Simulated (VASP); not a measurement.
# Neighbours in SmS, shell by shell

SmS, cubic, space group Fm3̄m (No. 225); a = 5.784 Å. This is the relaxed structure, by PBEsol+U with D3(BJ) dispersion in VASP.

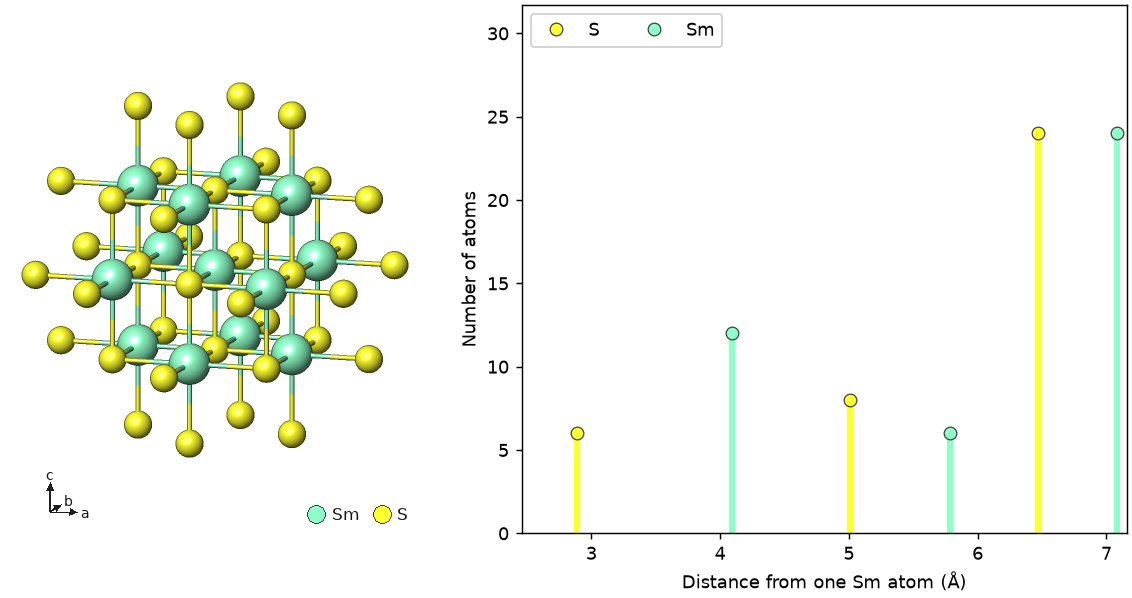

Counting outward from one Sm, the atoms come in shells: 6 S at 2.89 Å, 12 Sm at 4.09 Å, 8 S at 5.01 Å and 6 Sm at 5.78 Å. A pair distribution function has its peaks at these distances, each broadened by the atoms' motion. The nearest other Sm atoms lie 4.09 Å away, 1.41 times as far as the first shell.

| distance (Å) | element | atoms |
| --- | --- | --- |
| 2.892 | S | 6 |
| 4.090 | Sm | 12 |
| 5.009 | S | 8 |
| 5.784 | Sm | 6 |
| 6.467 | S | 24 |
| 7.084 | Sm | 24 |

Run time: 3.5 min on 2 MPI ranks of AMD EPYC 9R45 (Zen 5), shared host (VASP, cell relaxation, PBEsol+U+D3(BJ), spin-polarised, SmS, 2 atoms, k-mesh 12×12×12, cutoff 450 eV).
